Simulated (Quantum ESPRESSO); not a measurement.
# TePb (Fm-3m): converging a phonon run

Wanted: convergence of the phonon frequencies of TePb (Fm-3m).

Calculated with Quantum ESPRESSO 7.5; DFT LDA, scalar-relativistic, plane waves, GBRV ultrasoft pseudopotentials.

**Measured values to reproduce.**

“Correlated local dipoles in PbTe” (2017, arxiv:1709.02863) reports for PbTe, rocksalt, by single-crystal x-ray diffraction (melt-grown single-crystal fragment, about 42 um across, 125 K): lattice constant a (cubic lattice constant a at 125 K) 6.4397 ± 0.0001 Å.

For PbTe, rock salt (bulk crystal, 5 K), “Lattice Properties of PbX (X = S, Se, Te): Experimental Studies and ab initio Calculations Including Spin-Orbit Effects” (2008, arxiv:0808.3152) quotes earlier work: infrared mode (TO at Gamma) 18 cm⁻¹ [soft, strongly anharmonic mode near a ferroelectric instability].

Report form: the programs' logs are mostly left out.

### 1. The structure

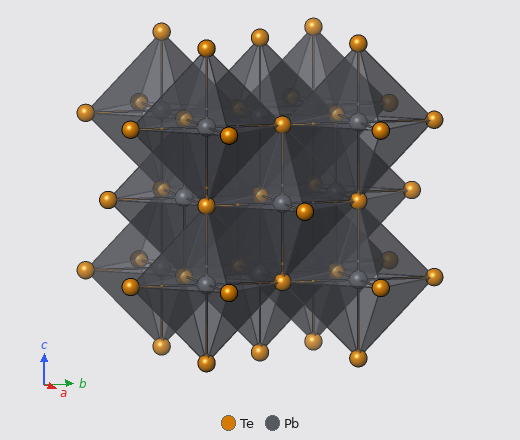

The starting structure, seen slightly off an axis (tellurium orange, lead dark grey). This picture shows the conventional cell, with its axes. Some periodic images of atoms are drawn too.

As a file:

```cif
data_structure
_symmetry_space_group_name_H-M 'P 1'
_symmetry_Int_Tables_number 1
_cell_length_a 4.5693
_cell_length_b 4.5693
_cell_length_c 4.5693
_cell_angle_alpha 60.000
_cell_angle_beta 60.000
_cell_angle_gamma 60.000
_cell_volume 67.46
loop_
_atom_site_label
_atom_site_type_symbol
_atom_site_fract_x
_atom_site_fract_y
_atom_site_fract_z
_atom_site_occupancy
Te1 Te 0.50000 0.50000 0.50000 1
Pb2 Pb 0.00000 0.00000 0.00000 1
```

### 2. A probe with smearing

A cheap run with smearing and empty bands tells whether the crystal has a gap, which decides between fixed occupations and smearing later on.

File probe.in:

```
&CONTROL
  calculation = 'scf'
  prefix      = 'x'
  outdir      = './tmp'
  pseudo_dir  = './pseudo'
  tprnfor     = .true.
  tstress     = .true.
  verbosity   = 'high'
/
&SYSTEM
  ibrav       = 0
  nat         = 2
  ntyp        = 2
  ecutwfc     = 40.0
  ecutrho     = 240.0
  occupations = 'smearing'
  smearing    = 'gaussian'
  degauss     = 0.01
/
&ELECTRONS
  conv_thr         = 1.0d-07
  mixing_beta      = 0.7
  electron_maxstep = 100
/
ATOMIC_SPECIES
 Te    127.6000  Te.upf
 Pb    207.2000  Pb.upf
CELL_PARAMETERS angstrom
    -3.231000000    0.000000000    3.231000000
     0.000000000    3.231000000    3.231000000
    -3.231000000    3.231000000    0.000000000
ATOMIC_POSITIONS crystal
 Te     0.500000000   0.500000000   0.500000000
 Pb     0.000000000   0.000000000   0.000000000
K_POINTS automatic
 6 6 6 0 0 0
```

Started as:

```sh
$ OMP_NUM_THREADS=1 mpirun -n 2 pw.x -nk 2 -in probe.in > probe.out
```

The job ended after 4.4 s (2 MPI ranks of Intel Xeon Platinum 8488C (Sapphire Rapids), shared host; 8.3 s of CPU time).

Numbers from this step:

```yaml
volume_per_atom: 33.73 Å³
pressure: -1.836 GPa
gap_on_the_k_mesh: 0.6234 eV
```

A gap of 0.62 eV opens on this mesh, so the crystal is taken as an insulator; the start stands at -1.8 GPa.

### 3. Relaxing the cell and atoms

The relaxation runs at a cutoff a fifth above that of the response, since stress converges more slowly with the basis than frequencies do. Forces and stress are brought to rest with tight thresholds.

File relax.in:

```
&CONTROL
  calculation   = 'vc-relax'
  prefix        = 'x'
  outdir        = './tmp'
  pseudo_dir    = './pseudo'
  tprnfor       = .true.
  tstress       = .true.
  forc_conv_thr = 2.0d-05
  etot_conv_thr = 1.0d-07
  nstep         = 40
/
&SYSTEM
  ibrav       = 0
  nat         = 2
  ntyp        = 2
  ecutwfc     = 48
  ecutrho     = 288.0
  occupations = 'fixed'
  nbnd        = 12
/
&ELECTRONS
  conv_thr         = 1.0d-11
  mixing_beta      = 0.7
  electron_maxstep = 100
/
&IONS
/
&CELL
  press_conv_thr = 0.2
/
ATOMIC_SPECIES
 Te    127.6000  Te.upf
 Pb    207.2000  Pb.upf
CELL_PARAMETERS angstrom
    -3.231000000    0.000000000    3.231000000
     0.000000000    3.231000000    3.231000000
    -3.231000000    3.231000000    0.000000000
ATOMIC_POSITIONS crystal
 Te     0.500000000   0.500000000   0.500000000
 Pb     0.000000000   0.000000000   0.000000000
K_POINTS automatic
 6 6 6 0 0 0
```

Started as:

```sh
$ OMP_NUM_THREADS=1 mpirun -n 2 pw.x -nk 2 -in relax.in > relax.out
```

Run time: 38 s. Hardware: 2 MPI ranks; 76 s of CPU time.

Relaxation path:

```
step  energy less that of the first step (eV)  largest force (eV/Å)  pressure (GPa)  volume (Å³)
   1                                   0.0000                0.0000           -1.87        67.46
   2                                  -0.0066                0.0000           -1.47        66.82
   3                                  -0.0134                0.0000           -0.83        65.87
   4                                  -0.0162                0.0000            0.05        64.67
   5                                  -0.0163                0.0000            0.00        64.74
   6                                  -0.0163                0.0000            0.00        64.74
   7                                  -0.0157                0.0000           -0.01        64.74
```

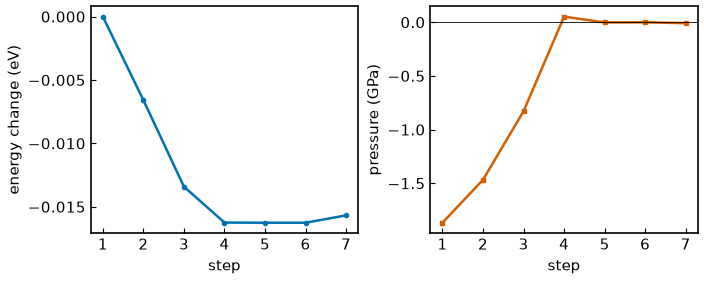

Energy and pressure along the relaxation.

```
conventional cell, symmetrised  before  after  change
                         a (Å)   6.462  6.374  -1.4 %
                         b (Å)   6.462  6.374  -1.4 %
                         c (Å)   6.462  6.374  -1.4 %
              volume (Å³/atom)   33.73  32.37  -4.0 %
```

The relaxed structure:

```cif
data_structure
_symmetry_space_group_name_H-M 'P 1'
_symmetry_Int_Tables_number 1
_cell_length_a 4.5070
_cell_length_b 4.5070
_cell_length_c 4.5070
_cell_angle_alpha 60.000
_cell_angle_beta 60.000
_cell_angle_gamma 60.000
_cell_volume 64.74
loop_
_atom_site_label
_atom_site_type_symbol
_atom_site_fract_x
_atom_site_fract_y
_atom_site_fract_z
_atom_site_occupancy
Te1 Te 0.50000 0.50000 0.50000 1
Pb2 Pb 0.00000 0.00000 0.00000 1
```

The last row of the table of steps is pw.x's closing run on a basis chosen anew for the final cell, so its energy can jump.

Numbers from this step:

```yaml
volume_per_atom: 32.37 Å³
pressure: -0.009 GPa
gap_on_the_k_mesh: 0.5301 eV
```

The volume changes by -4.0 % from the cell with which this run began.

### 4. Ground state

The response is built on this ground state, so it is converged far tighter than an energy would need. With a gap, occupations are fixed, which also allows the response to an electric field.

File scf.in:

```
&CONTROL
  calculation = 'scf'
  prefix      = 'x'
  outdir      = './tmp'
  pseudo_dir  = './pseudo'
  tprnfor     = .true.
  tstress     = .true.
/
&SYSTEM
  ibrav       = 0
  nat         = 2
  ntyp        = 2
  ecutwfc     = 40.0
  ecutrho     = 240.0
  occupations = 'fixed'
  nbnd        = 12
/
&ELECTRONS
  conv_thr         = 1.0d-12
  mixing_beta      = 0.7
  electron_maxstep = 100
/
ATOMIC_SPECIES
 Te    127.6000  Te.upf
 Pb    207.2000  Pb.upf
CELL_PARAMETERS angstrom
    -3.186939221    0.000000000    3.186939221
     0.000000000    3.186939221    3.186939221
    -3.186939221    3.186939221    0.000000000
ATOMIC_POSITIONS crystal
 Te     0.500000000   0.500000000   0.500000000
 Pb     0.000000000   0.000000000   0.000000000
K_POINTS automatic
 6 6 6 0 0 0
```

Started as:

```sh
$ OMP_NUM_THREADS=1 mpirun -n 2 pw.x -nk 2 -in scf.in > scf.out
```

The job ended after 8.2 s (2 MPI ranks).

Numbers from this step:

| Item | Value |
| --- | --- |
| pressure | 0.02 GPa |
| gap on the k-mesh | 0.5302 eV |

The cell stands at 0.02 GPa, close enough for phonons.

### 5. Zone-centre response

At q = 0 one unit cell holds all displacements; symmetry groups them into irreducible representations that are solved one by one. The response to a field gives ε∞ and the Born charges, which polar modes need.

File ph.in:

```
phonons
&INPUTPH
  prefix = 'x'
  outdir = './tmp'
  fildyn = 'g.dyn'
  tr2_ph = 1.0d-18
  epsil  = .true.
/
0.000000000000 0.000000000000 0.000000000000
```

Started as:

```sh
$ OMP_NUM_THREADS=1 mpirun -n 2 ph.x -nk 2 -in ph.in > ph.out
```

Wall time 57 s (2 MPI ranks); 1.9 min of CPU time.

Numbers from this step:

```yaml
miss_of_the_charge_sum_rule: 0.06876 e
largest_acoustic_frequency_at_the_zone_centre_before_the_sum_rule: -4.74 cm⁻¹
highest_optical_zone_centre_mode_no_lo_to_term: 32.95 cm⁻¹
lowest_optical_zone_centre_mode: 32.95 cm⁻¹
mean_high_frequency_dielectric_constant: 39.41
largest_born_charge_in_size_third_of_the_trace: 5.730 e
```

Born charge (rows field, columns displacement), before the sum rule (e), principal values of the symmetric part by kind of site:

```
atom  atoms with these values    low  middle   high   mean
 Te1                        1  -5.73   -5.73  -5.73  -5.73
 Pb2                        1   5.66    5.66   5.66   5.66
```

In full for Pb2:

```
5.66 0.00 0.00
0.00 5.66 0.00
0.00 0.00 5.66
```

High-frequency dielectric tensor:

```
39.41  0.00  0.00
 0.00 39.41  0.00
 0.00  0.00 39.41
```

The acoustic modes at Γ come out as far as 4.7 cm⁻¹ from zero, where they should vanish, a small numerical error; the Born charges miss their sum rule by 0.069 e, too much: mesh or cutoff is short for the field response.

### 6. Modes with the sum rule

A rigid shift of the crystal must cost nothing, but grids and finite bases break this; the acoustic sum rule is imposed before the matrix is diagonalised again. With Born charges the intensities follow, and the static dielectric tensor.

File dynmat.in:

```
&INPUT
  fildyn = 'g.dyn'
  asr    = 'simple'
  fileig = 'dynmat.eig'
  lperm  = .true.
/
```

Started as:

```sh
$ dynmat.x -in dynmat.in > dynmat.out
```

The job ended after 0.65 s (1 thread).

This step gave:

- highest optical zone-centre mode (no LO-TO term): 33.27 cm⁻¹
- lowest optical zone-centre mode: 33.27 cm⁻¹
- mean static dielectric constant: 321.4

Unit eigenvectors of the mass-weighted matrix after the sum rule; no LO-TO term. Modes at Γ, with each element's share of the kinetic energy:

```
mode  frequency (cm⁻¹)  symmetry  Te %  Pb %
   1               0.0  acoustic    38    62
   2               0.0  acoustic    38    62
   3               0.0  acoustic    38    62
   4              33.3       T1u    62    38
   5              33.3       T1u    62    38
   6              33.3       T1u    62    38
```

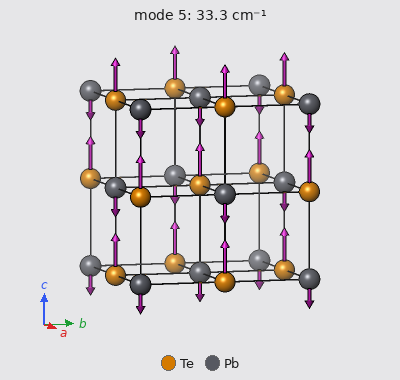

Displacement patterns of mode 5 at Γ; arrows are exaggerated. Some periodic images of atoms are drawn too.

Degenerate modes summed, no LO-TO term. Lines of the infrared spectrum (strongest = 100):

```
position (cm⁻¹)  lines merged  label  IR intensity, relative
             33             3    T1u                     100
```

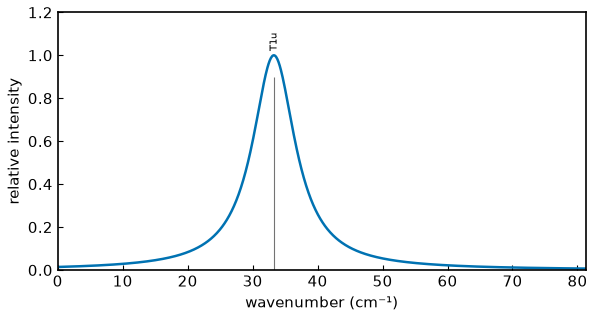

The infrared spectrum, broadened with Lorentzians of width 8 cm⁻¹; bars mark the lines.

Static dielectric tensor (ions relaxed, fixed cell):

```
321.4   0.0   0.0
  0.0 321.4   0.0
  0.0   0.0 321.4
```

The rule also moves an optical mode by 0.3 cm⁻¹.

### 7. The LO-TO splitting (1 0 0)

A longitudinal polar mode sets up a macroscopic field that stiffens it; the term hangs on the direction from which q goes to zero.

File dynmat.in:

```
&INPUT
  fildyn = 'g.dyn'
  asr    = 'simple'
  fileig = 'dynmat.eig'
  q(1)   = 1.0
  q(2)   = 0.0
  q(3)   = 0.0
/
```

Started as:

```sh
$ dynmat.x -in dynmat.in > dynmat.out
```

Elapsed: 0.61 s, on 1 thread.

This step gave:

* highest mode moved by the LO-TO term: 95.03 cm⁻¹

Zone-centre frequencies as printed; negative means imaginary. Modes:

```
mode  frequency (cm⁻¹)
   1                 0
   2                 0
   3                 0
   4             33.27
   5             33.27
   6             95.03
```

The field moves one mode, from 33 to 95 cm⁻¹; the others stay.

### 8. Ground state, k mesh 2×2×2

The response is a sum over the zone, so the k mesh is scanned at a fixed cell.

Edit scf.in of step 4 so:

```diff
@@ -33,2 +33,2 @@
 K_POINTS automatic
- 6 6 6 0 0 0
+ 2 2 2 0 0 0
```

Started as:

```sh
$ OMP_NUM_THREADS=1 mpirun -n 2 pw.x -nk 2 -in scf.in > scf.out
```

Run time: 4 s. Hardware: 2 MPI ranks; 7.5 s of CPU time.

### 9. Zone-centre response, k mesh 2×2×2

It starts from a fresh copy of the ground state of step 8.

Edit ph.in of step 5 so:

```diff
@@ -4,3 +4,3 @@
   outdir = './tmp'
-  fildyn = 'g.dyn'
+  fildyn = 's.dyn'
   tr2_ph = 1.0d-18
```

Started as:

```sh
$ OMP_NUM_THREADS=1 mpirun -n 2 ph.x -nk 2 -in ph.in > ph.out
```

It took 26 s on 2 MPI ranks; 51 s of CPU time.

### 10. Ground state, k mesh 3×3×3

Edit scf.in of step 8 so:

```diff
@@ -33,2 +33,2 @@
 K_POINTS automatic
- 2 2 2 0 0 0
+ 3 3 3 0 0 0
```

Started as:

```sh
$ OMP_NUM_THREADS=1 mpirun -n 2 pw.x -nk 2 -in scf.in > scf.out
```

Elapsed: 4.2 s, on 2 MPI ranks.

### 11. Zone-centre response, k mesh 3×3×3

It starts from a fresh copy of the ground state of step 10.

ph.in is that of step 9.

Started as:

```sh
$ OMP_NUM_THREADS=1 mpirun -n 2 ph.x -nk 2 -in ph.in > ph.out
```

It took 24 s on 2 MPI ranks.

### 12. Ground state, k mesh 4×4×4

Edit scf.in of step 10 so:

```diff
@@ -33,2 +33,2 @@
 K_POINTS automatic
- 3 3 3 0 0 0
+ 4 4 4 0 0 0
```

Started as:

```sh
$ OMP_NUM_THREADS=1 mpirun -n 2 pw.x -nk 2 -in scf.in > scf.out
```

Wall time 5.3 s (2 MPI ranks); 10 s of CPU time.

### 13. Zone-centre response, k mesh 4×4×4

It starts from a fresh copy of the ground state of step 12.

ph.in is that of step 11.

Started as:

```sh
$ OMP_NUM_THREADS=1 mpirun -n 2 ph.x -nk 2 -in ph.in > ph.out
```

Run time: 34 s. Hardware: 2 MPI ranks; 67 s of CPU time.

### 14. Zone-centre response, k mesh 6×6×6

It starts from a fresh copy of the ground state of step 4.

ph.in is that of step 13.

The job ended after 55 s (2 MPI ranks).

The highest optical mode without the LO-TO term lies at 33.0 cm⁻¹, +78.1 from the run before.

### 15. Ground state, k mesh 8×8×8

Edit scf.in of step 12 so:

```diff
@@ -33,2 +33,2 @@
 K_POINTS automatic
- 4 4 4 0 0 0
+ 8 8 8 0 0 0
```

Started as:

```sh
$ OMP_NUM_THREADS=1 mpirun -n 2 pw.x -nk 2 -in scf.in > scf.out
```

It took 9.5 s on 2 MPI ranks.

### 16. Linear response at Γ, k mesh 8×8×8

It starts from a fresh copy of the ground state of step 15.

ph.in is that of step 14.

Started as:

```sh
$ OMP_NUM_THREADS=1 mpirun -n 2 ph.x -nk 2 -in ph.in > ph.out
```

The job ended after 96 s (2 MPI ranks; 3.2 min of CPU time).

The highest optical mode without the LO-TO term lies at 42.5 cm⁻¹, +9.6 from the run before.

### 17. Self-consistent run for the response, k mesh 10×10×10

Edit scf.in of step 15 so:

```diff
@@ -33,2 +33,2 @@
 K_POINTS automatic
- 8 8 8 0 0 0
+ 10 10 10 0 0 0
```

Started as:

```sh
$ OMP_NUM_THREADS=1 mpirun -n 2 pw.x -nk 2 -in scf.in > scf.out
```

It took 14 s on 2 MPI ranks; 28 s of CPU time.

### 18. Linear response at Γ, k mesh 10×10×10

It starts from a fresh copy of the ground state of step 17.

ph.in is that of step 16.

Started as:

```sh
$ OMP_NUM_THREADS=1 mpirun -n 2 ph.x -nk 2 -in ph.in > ph.out
```

Elapsed: 2.4 min, on 2 MPI ranks.

The highest optical mode without the LO-TO term lies at 45.7 cm⁻¹, +3.2 from the run before.

### 19. The series together: k divisions

No sum rule. Series, by row:

```
k divisions (longest)  mode 1 (cm⁻¹)  mode 2 (cm⁻¹)  mode 3 (cm⁻¹)  mode 4 (cm⁻¹)  mode 5 (cm⁻¹)  mode 6 (cm⁻¹)  mean ε∞  pressure (GPa)  CPU time (s)
                    2         -223.2         -223.2         -223.2          -5.12          -5.12          -5.12    935.9            8.59          58.1
                    3         -26.83         -26.83         -26.83          -4.72          -4.72          -4.72     13.8           -0.07          55.7
                    4         -45.18         -45.18         -45.18          -4.77          -4.77          -4.77    63.24            0.03          77.1
                    6          -4.74          -4.74          -4.74          32.95          32.95          32.95    39.41            0.02         125.6
                    8          -4.74          -4.74          -4.74          42.52          42.52          42.52    36.62               0         210.3
                   10          -4.74          -4.74          -4.74          45.73          45.73          45.73     34.9           -0.01         318.3
```

Shifts of the modes along the series. Table of frequency less that of the tightest run, optical mode 1 by k divisions:

```
k divisions  frequency less that of the tightest run, optical mode 1 (cm⁻¹)
       2.00                                                            -269
       3.00                                                           -72.6
       4.00                                                           -90.9
       6.00                                                           -12.8
       8.00                                                           -3.21
      10.00                                                               0
```

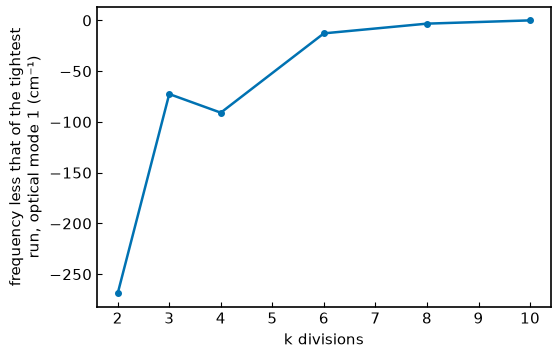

Frequency less that of the tightest run, optical mode 1, plotted against k divisions.

The loosest runs are far off; in its optical modes the run next to the reference lies 3.21 cm⁻¹ from it.

### 20. Zone-centre response, tr2_ph 1e-08

tr2_ph bounds the squared change of the induced potential; errors in the frequencies go with its root.

It starts from a fresh copy of the ground state of step 4.

Edit ph.in of step 18 so:

```diff
@@ -5,3 +5,3 @@
   fildyn = 's.dyn'
-  tr2_ph = 1.0d-18
+  tr2_ph = 1.0d-08
   epsil  = .true.
```

It took 22 s on 2 MPI ranks.

### 21. Linear response at Γ, tr2_ph 1e-10

It starts from a fresh copy of the ground state of step 4.

Edit ph.in of step 20 so:

```diff
@@ -5,3 +5,3 @@
   fildyn = 's.dyn'
-  tr2_ph = 1.0d-08
+  tr2_ph = 1.0d-10
   epsil  = .true.
```

The job ended after 31 s (2 MPI ranks).

### 22. Zone-centre response, tr2_ph 1e-12

It starts from a fresh copy of the ground state of step 4.

Edit ph.in of step 21 so:

```diff
@@ -5,3 +5,3 @@
   fildyn = 's.dyn'
-  tr2_ph = 1.0d-10
+  tr2_ph = 1.0d-12
   epsil  = .true.
```

Run time: 37 s. Hardware: 2 MPI ranks.

### 23. Zone-centre response, tr2_ph 1e-14

It starts from a fresh copy of the ground state of step 4.

Edit ph.in of step 22 so:

```diff
@@ -5,3 +5,3 @@
   fildyn = 's.dyn'
-  tr2_ph = 1.0d-12
+  tr2_ph = 1.0d-14
   epsil  = .true.
```

Elapsed: 44 s, on 2 MPI ranks.

(Part 1 of 2 ends here.)

[Host names and launcher messages were left out of these logs when they were recorded.]

[Logs are printed without paths, hosts, clocks, repeated set-up lines and the standing remarks that a program may print on its own settings, such as how far it seeks lower states.]

[Hosts, paths, dates, database ids (printed as entryN), source tags and the programs' standing remarks are cut or masked in the printed files.]
